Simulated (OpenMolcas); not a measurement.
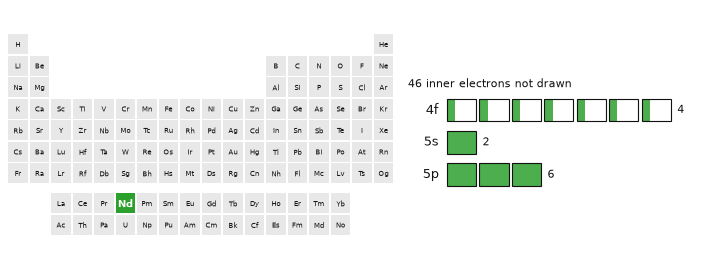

*Left, the place of neodymium in the periodic table; right, the outer shells of the leading configuration of the lowest level: a box for each of the 2l + 1 orbitals, shaded by the share of the shell that is filled, with the electron count at the right.*

## Nd²⁺: multiconfigurational calculation (part 1 of 2)

System: Nd²⁺, among 6 point charges of −1 e at 2.38 Å, trigonal prism (D3h), axial distortion 1.02, whose field is part of the energies.
Method: state-averaged CASSCF, active space 4 electrons in the shell 4f, basis ANO-RCC-VDZP, DKH2 scalar Hamiltonian, spin-orbit coupling by RASSI with atomic mean-field integrals (OpenMolcas).

## Input
```
&GATEWAY
Coord
1

Nd 0.0 0.0 0.0
Basis=ANO-RCC-VDZP
Group=NoSym
NoMove
AngMom=0.0 0.0 0.0
AMFI
XField
6 Angstrom 0
1.825373 0.000000 1.527224 -1.000000
-0.912687 1.580820 1.527224 -1.000000
-0.912687 -1.580820 1.527224 -1.000000
1.825373 0.000000 -1.527224 -1.000000
-0.912687 1.580820 -1.527224 -1.000000
-0.912687 -1.580820 -1.527224 -1.000000
&SEWARD
&RASSCF
FileOrb=start.orb
Symmetry=1
Spin=5
nActEl=4 0 0
Inactive=27
Ras2=7
CIRoot=35 35 1
SDav=35
CIMx=300
Iter=120 100
PrWF=0.3
OrbListing=Nothing
MaxOrb=0
>>> COPY $Project.JobIph JOB001
&RASSCF
FileOrb=start.orb
Symmetry=1
Spin=3
nActEl=4 0 0
Inactive=27
Ras2=7
CIRoot=162 162 1
SDav=210
CIMx=300
Iter=120 100
PrWF=0.3
OrbListing=Nothing
MaxOrb=0
CIOnly
>>> COPY $Project.JobIph JOB002
&RASSCF
FileOrb=start.orb
Symmetry=1
Spin=1
nActEl=4 0 0
Inactive=27
Ras2=7
CIRoot=162 162 1
SDav=196
CIMx=300
Iter=120 100
PrWF=0.3
OrbListing=Nothing
MaxOrb=0
CIOnly
>>> COPY $Project.JobIph JOB003
&RASSI
NrOfJobIphs=3 33 106 31
1 2 3 4 5 6 7 8 9 10 11 12 13 14 15 16 17 18 19 20 21 22 23 24 25 26 27
28 29 30 31 32 33
1 2 3 4 5 6 7 8 9 10 11 12 13 14 15 16 17 18 19 20 21 22 23 24 25 26 27
28 29 30 31 32 33 34 35 36 37 38 39 40 41 42 43 44 45 46 47 48 49 50 51
52 53 54 55 56 57 58 59 60 61 62 63 64 65 66 67 68 69 70 71 72 73 74 75
76 77 78 79 80 81 82 83 84 85 86 87 88 89 90 91 92 93 94 95 96 97 98 99
100 101 102 103 104 105 106
1 2 3 4 5 6 7 8 9 10 11 12 13 14 15 16 17 18 19 20 21 22 23 24 25 26 27
28 29 30 31
IphNames
JOB001
JOB002
JOB003
EJob
SpinOrbit
DIPRint=1.0
SOCoupling=1000.0
Subsets=2
Property=9
'ANGMOM' 1 'ANGMOM' 2 'ANGMOM' 3 'MLTPL  1' 1 'MLTPL  1' 2 'MLTPL  1' 3
'AMFI' 1 'AMFI' 2 'AMFI' 3
SOProperty=3
'ANGMOM' 1 'ANGMOM' 2 'ANGMOM' 3
```

The file start.orb holds starting orbitals from an earlier step. A driver script formed the levels outside the program, from RASSI's spin-orbit matrix and the active-space energies, averaged over the components of each term or state.

Hardware: 1 thread of Arm Neoverse V1, 24 GiB of memory available, shared host.

Command:
```bash
OMP_NUM_THREADS=1 MOLCAS_MEM=2252 MOLCAS_PROJECT=a pymolcas a.inp > a.log  # once for each step of the input, in one work folder
```

## Output (extracts)
```
--- SEWARD ---
Basis set label: ND.ANO-RCC...7S6P4D2F1G.

      Electronic valence basis set:
      ------------------
      Associated Effective Charge  60.000000 au
      Associated Actual Charge     60.000000 au
      Nuclear Model: Point charge

      Shell  nPrim  nBasis  Cartesian Spherical Contaminant
         s      25       7        X
         p      22       6        X
         d      15       4                 X
         f      11       2                 X
         g       4       1                 X
                  Relativistic Douglas-Kroll-Hess integrals:
                    - DKH order of Hamiltonian: 2
                    - DKH order of Properties : 0
                  Atomic mean-field integrals
--- RASSCF ---
Wave function specifications:
      -----------------------------

      Number of closed shell electrons          54
      Number of electrons in active shells       4
      Max number of holes in RAS1 space          0
      Max nr of electrons in RAS3 space          0
      Number of inactive orbitals               27
      Number of active orbitals                  7
      Number of secondary orbitals              34
      Spin quantum number                      2.0
      State symmetry                             1
Orbital specifications:
      -----------------------

      Symmetry species                           1
                                                 a
      Frozen orbitals                            0
      Inactive orbitals                         27
      Active orbitals                            7
      RAS1 orbitals                              0
      RAS2 orbitals                              7
      RAS3 orbitals                              0
      Secondary orbitals                        34
      Deleted orbitals                           0
      Number of basis functions                 68
      Number of CSFs                            35
      Number of root(s) required                35
      Iter CI   SX   CI       RASSCF       Energy    max ROT     max BLB   max BLB  Level Ln srch  Step   QN
          iter iter root      energy       change     param      element    value   shift minimum  type update
 Nr of preliminary CI iterations:   1
      Total energies have been shifted. Add                -9000.00 au
        1   1   10    0  -618.06705079    0.00E+00   3.40E-02   26  41 1  4.46E-02*  0.90   0.00    SX    NO
        2   1    9    0  -618.07808291   -1.10E-02* -1.06E-02   22  51 1 -2.44E-02*  0.81   0.00    SX    NO
        3   1    9    0  -618.07955911   -1.48E-03* -9.38E-03   25  47 1  1.30E-02*  0.83   0.00    SX    NO
        4   1    9    0  -618.07998989   -4.31E-04* -7.37E-03   26  43 1 -8.23E-03*  0.82   0.00    SX    NO
        5   1    9    0  -618.08018665   -1.97E-04* -1.06E-02   26  43 1 -5.21E-03*  0.82   2.50    LS   YES
        6   1    9    0  -618.08034717   -1.61E-04* -1.29E-02   23  52 1  3.14E-03*  0.83   1.62    QN   YES
        7   1    8    0  -618.08044560   -9.84E-05* -5.83E-03   25  47 1 -2.55E-03*  0.82   1.20    QN   YES
        8   1    7    0  -618.08047498   -2.94E-05* -6.75E-03   26  43 1  2.56E-03*  0.82   2.19    LS   YES
        9   1    8    0  -618.08048725   -1.23E-05* -1.20E-03   26  43 1  2.57E-03*  0.82   1.03    QN   YES
       10   1    7    0  -618.08049829   -1.10E-05* -8.33E-04   26  43 1  1.04E-03*  0.82   1.69    LS   YES
       11   1    7    0  -618.08050052   -2.23E-06* -1.07E-03   24  35 1  7.54E-04*  0.82   1.00    QN   YES
       12   1    7    0  -618.08050187   -1.34E-06* -1.46E-03   24  35 1  3.40E-04*  0.82   2.37    LS   YES
       13   1    7    0  -618.08050254   -6.72E-07* -6.01E-04   24  35 1 -2.22E-04*  0.82   1.00    QN   YES
       14   1    6    0  -618.08050284   -2.99E-07* -8.99E-04   24  35 1 -1.73E-04*  0.82   2.50    LS   YES
       15   1    6    0  -618.08050309   -2.50E-07* -6.16E-04   27  42 1  1.08E-04*  0.82   1.56    QN   YES
       16   1    6    0  -618.08050324   -1.47E-07* -4.31E-04   27  39 1 -9.43E-05   0.82   1.61    QN   YES
       17   1    6    0  -618.08050331   -7.68E-08* -1.89E-04   27  39 1 -4.75E-05   0.82   1.52    QN   YES
       18   1    6    0  -618.08050335   -3.36E-08* -1.48E-04   24  35 1  4.13E-05   0.82   1.54    QN   YES
       19   1    5    0  -618.08050336   -1.41E-08* -8.29E-05   27  42 1 -2.99E-05   0.82   1.44    QN   YES
       20   1    5    0  -618.08050337   -4.60E-09   3.72E-05   27  39 1  1.81E-05   0.82   1.44    QN   YES
      Convergence after 20 iterations
       21   1    5    0  -618.08050337   -1.56E-09   3.72E-05   24  35 1 -7.62E-06   0.82   1.44    QN   YES
      Natural orbitals and occupation numbers for root  1
      sym 1:   0.744376   0.207166   0.837190   0.319189   0.837189   0.319189   0.735699
      Natural orbitals and occupation numbers for root  2
      sym 1:   0.965782   0.212082   0.787918   0.612156   0.415574   0.422062   0.584426
      Natural orbitals and occupation numbers for root  3
      sym 1:   0.963702   0.594969   0.401918   0.778316   0.634380   0.405031   0.221684
::    RASSCF root number  1 Total energy:  -9618.14211409
::    RASSCF root number  2 Total energy:  -9618.14196370
::    RASSCF root number  3 Total energy:  -9618.14196370
::    RASSCF root number  4 Total energy:  -9618.14154409
::    RASSCF root number  5 Total energy:  -9618.14154409
::    RASSCF root number  6 Total energy:  -9618.14101263
::    RASSCF root number  7 Total energy:  -9618.14087670
::    RASSCF root number  8 Total energy:  -9618.14031890
::    RASSCF root number  9 Total energy:  -9618.14031890
::    RASSCF root number 10 Total energy:  -9618.13995613
::    RASSCF root number 11 Total energy:  -9618.13995581
::    RASSCF root number 12 Total energy:  -9618.13987570
::    RASSCF root number 13 Total energy:  -9618.13987570
::    RASSCF root number 14 Total energy:  -9618.08201894
::    RASSCF root number 15 Total energy:  -9618.08201396
::    RASSCF root number 16 Total energy:  -9618.08058374
::    RASSCF root number 17 Total energy:  -9618.08014788
::    RASSCF root number 18 Total energy:  -9618.08014788
::    RASSCF root number 19 Total energy:  -9618.08013740
::    RASSCF root number 20 Total energy:  -9618.08004558
::    RASSCF root number 21 Total energy:  -9618.08004557
::    RASSCF root number 22 Total energy:  -9618.04646014
::    RASSCF root number 23 Total energy:  -9618.04645349
::    RASSCF root number 24 Total energy:  -9618.04623363
::    RASSCF root number 25 Total energy:  -9618.04623363
::    RASSCF root number 26 Total energy:  -9618.04580543
::    RASSCF root number 27 Total energy:  -9618.04580542
::    RASSCF root number 28 Total energy:  -9618.04558733
::    RASSCF root number 29 Total energy:  -9618.04530380
::    RASSCF root number 30 Total energy:  -9618.04530380
--- RASSCF ---
Wave function specifications:
      -----------------------------

      Number of closed shell electrons          54
      Number of electrons in active shells       4
      Max number of holes in RAS1 space          0
      Max nr of electrons in RAS3 space          0
      Number of inactive orbitals               27
      Number of active orbitals                  7
      Number of secondary orbitals              34
      Spin quantum number                      1.0
      State symmetry                             1
Orbital specifications:
      -----------------------

      Symmetry species                           1
                                                 a
      Frozen orbitals                            0
      Inactive orbitals                         27
      Active orbitals                            7
      RAS1 orbitals                              0
      RAS2 orbitals                              7
      RAS3 orbitals                              0
      Secondary orbitals                        34
      Deleted orbitals                           0
      Number of basis functions                 68
      Number of CSFs                           210
      Number of root(s) required               162
      Iter CI   SX   CI       RASSCF       Energy    max ROT     max BLB   max BLB  Level Ln srch  Step   QN
          iter iter root      energy       change     param      element    value   shift minimum  type update
 Nr of preliminary CI iterations:   1
        1   1    0    0 -9617.99888152    0.00E+00   0.00E+00   32  57 1 -5.94E-03*  0.00   0.00    SX    NO
      Natural orbitals and occupation numbers for root  1
      sym 1:   0.664246   0.525354   0.619835   0.479046   0.619835   0.525354   0.566329
      Natural orbitals and occupation numbers for root  2
      sym 1:   0.645088   0.572117   0.513272   0.548720   0.583449   0.557934   0.579420
      Natural orbitals and occupation numbers for root  3
      sym 1:   0.640828   0.532032   0.601755   0.528128   0.557305   0.556790   0.583163
::    RASSCF root number  1 Total energy:  -9618.06974560
::    RASSCF root number  2 Total energy:  -9618.06970893
::    RASSCF root number  3 Total energy:  -9618.06970893
::    RASSCF root number  4 Total energy:  -9618.06965158
::    RASSCF root number  5 Total energy:  -9618.06962536
::    RASSCF root number  6 Total energy:  -9618.06962536
::    RASSCF root number  7 Total energy:  -9618.06957839
::    RASSCF root number  8 Total energy:  -9618.06947255
::    RASSCF root number  9 Total energy:  -9618.06947255
::    RASSCF root number 10 Total energy:  -9618.06904391
::    RASSCF root number 11 Total energy:  -9618.06900776
::    RASSCF root number 12 Total energy:  -9618.06900776
::    RASSCF root number 13 Total energy:  -9618.06892942
::    RASSCF root number 14 Total energy:  -9618.06892942
::    RASSCF root number 15 Total energy:  -9618.06890078
::    RASSCF root number 16 Total energy:  -9618.05129959
::    RASSCF root number 17 Total energy:  -9618.05099264
::    RASSCF root number 18 Total energy:  -9618.05099263
::    RASSCF root number 19 Total energy:  -9618.05012518
::    RASSCF root number 20 Total energy:  -9618.05012518
::    RASSCF root number 21 Total energy:  -9618.04893074
::    RASSCF root number 22 Total energy:  -9618.04890542
::    RASSCF root number 23 Total energy:  -9618.04796426
::    RASSCF root number 24 Total energy:  -9618.04796426
::    RASSCF root number 25 Total energy:  -9618.04789258
::    RASSCF root number 26 Total energy:  -9618.04789258
::    RASSCF root number 27 Total energy:  -9618.04348897
::    RASSCF root number 28 Total energy:  -9618.04309508
::    RASSCF root number 29 Total energy:  -9618.04309508
::    RASSCF root number 30 Total energy:  -9618.04206338
--- RASSCF ---
Wave function specifications:
      -----------------------------

      Number of closed shell electrons          54
      Number of electrons in active shells       4
      Max number of holes in RAS1 space          0
      Max nr of electrons in RAS3 space          0
      Number of inactive orbitals               27
      Number of active orbitals                  7
      Number of secondary orbitals              34
      Spin quantum number                      0.0
      State symmetry                             1
Orbital specifications:
      -----------------------

      Symmetry species                           1
                                                 a
      Frozen orbitals                            0
      Inactive orbitals                         27
      Active orbitals                            7
      RAS1 orbitals                              0
      RAS2 orbitals                              7
      RAS3 orbitals                              0
      Secondary orbitals                        34
      Deleted orbitals                           0
      Number of basis functions                 68
      Number of CSFs                           196
      Number of root(s) required               162
      Iter CI   SX   CI       RASSCF       Energy    max ROT     max BLB   max BLB  Level Ln srch  Step   QN
          iter iter root      energy       change     param      element    value   shift minimum  type update
 Nr of preliminary CI iterations:   1
        1   1    0    0 -9617.93832117    0.00E+00   0.00E+00   32  57 1 -1.01E-02*  0.00   0.00    SX    NO
      Natural orbitals and occupation numbers for root  1
      sym 1:   0.821981   0.752813   0.650646   0.137633   0.494926   0.491306   0.650696
      Natural orbitals and occupation numbers for root  2
      sym 1:   0.821981   0.752813   0.650691   0.137633   0.491306   0.494926   0.650650
      Natural orbitals and occupation numbers for root  3
      sym 1:   0.743115   0.665681   0.203480   0.885724   0.191680   0.666157   0.644162
::    RASSCF root number  1 Total energy:  -9618.02778931
::    RASSCF root number  2 Total energy:  -9618.02778931
::    RASSCF root number  3 Total energy:  -9618.02685692
::    RASSCF root number  4 Total energy:  -9618.02685692
::    RASSCF root number  5 Total energy:  -9618.02614942
::    RASSCF root number  6 Total energy:  -9618.02607016
::    RASSCF root number  7 Total energy:  -9618.02554358
::    RASSCF root number  8 Total energy:  -9618.02554358
::    RASSCF root number  9 Total energy:  -9618.02516155
::    RASSCF root number 10 Total energy:  -9618.02516155
::    RASSCF root number 11 Total energy:  -9618.02501211
::    RASSCF root number 12 Total energy:  -9618.02434637
::    RASSCF root number 13 Total energy:  -9618.02430080
::    RASSCF root number 14 Total energy:  -9618.02430080
::    RASSCF root number 15 Total energy:  -9618.02423457
::    RASSCF root number 16 Total energy:  -9618.02423457
::    RASSCF root number 17 Total energy:  -9618.02420847
::    RASSCF root number 18 Total energy:  -9618.01319808
::    RASSCF root number 19 Total energy:  -9618.01274944
::    RASSCF root number 20 Total energy:  -9618.01274944
::    RASSCF root number 21 Total energy:  -9618.01173959
::    RASSCF root number 22 Total energy:  -9618.01173959
::    RASSCF root number 23 Total energy:  -9618.00471258
::    RASSCF root number 24 Total energy:  -9618.00404314
::    RASSCF root number 25 Total energy:  -9618.00404314
::    RASSCF root number 26 Total energy:  -9618.00232592
::    RASSCF root number 27 Total energy:  -9618.00232592
::    RASSCF root number 28 Total energy:  -9618.00114527
::    RASSCF root number 29 Total energy:  -9618.00114527
::    RASSCF root number 30 Total energy:  -9618.00083246
```

(Continued in part 2.) Outcome of the run: converged.

Cost: the OpenMolcas run behind this took 75 s on one thread of Arm Neoverse V1. The machine was shared with other jobs, which can slow a run.
